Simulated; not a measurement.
# Valence band of Rb₂NaYF₆ at several photon energies

Rb₂NaYF₆, cubic, space group Fm3̄m (No. 225), a = 8.895 Å. An LDA calculation by the program (a plane-wave cutoff of 420 eV and 6 × 6 × 6 k-points); the density of states was taken on 8 × 8 × 8 k-points. Each shell's density of states is weighted with its atomic cross section and its angular factor (unpolarised light, analyser at 45°) and broadened (Gaussian of 0.35 eV, Lorentzian of 0.1 eV).

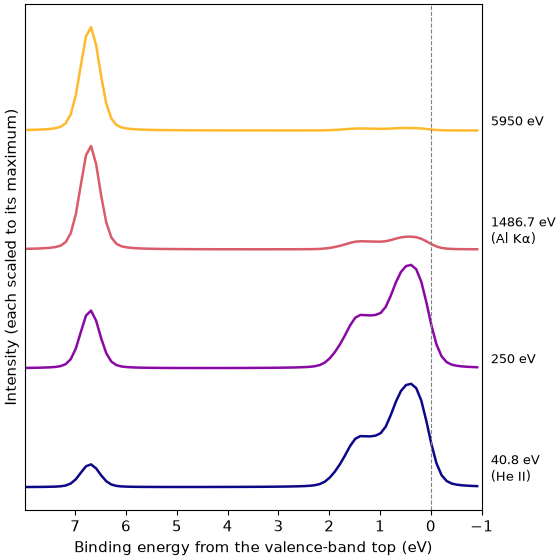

Shares of the plotted intensity:

| photon energy | Rb 4p (%) | F 2p (%) |
| --- | --- | --- |
| 40.8 eV (He II) | 8 | 91 |
| 250 eV | 18 | 80 |
| 1486.7 eV (Al Kα) | 74 | 22 |
| 5950 eV | 93 | 5 |

The strongest peak in the plot lies at 0.4 eV for 40.8 eV photons and at 6.7 eV for 1486.7 eV photons. Rb 4p gives 8 % of the plotted intensity at 40.8 eV and 93 % at 5950 eV. Other strong lines lie outside the plot: Y 4p at 16.7 eV (with 1486.7 and 5950 eV photons), Na 2p at 18.1 eV (with 250 eV photons), F 2s at 18.9 eV (with 250 and 1486.7 eV photons) and Rb 4s at 22.6 eV (with 5950 eV photons).

Kohn–Sham levels stand in for ionisation energies here, which is an approximation.

Measured cost: 31 s on 4 threads of Arm Neoverse N1, shared host (SCF, states at listed k-points, bands and DOS, LDA, Rb2NaYF6, 10 atoms, k-mesh 6×6×6, cutoff 420 eV, dense mesh 8×8×8).
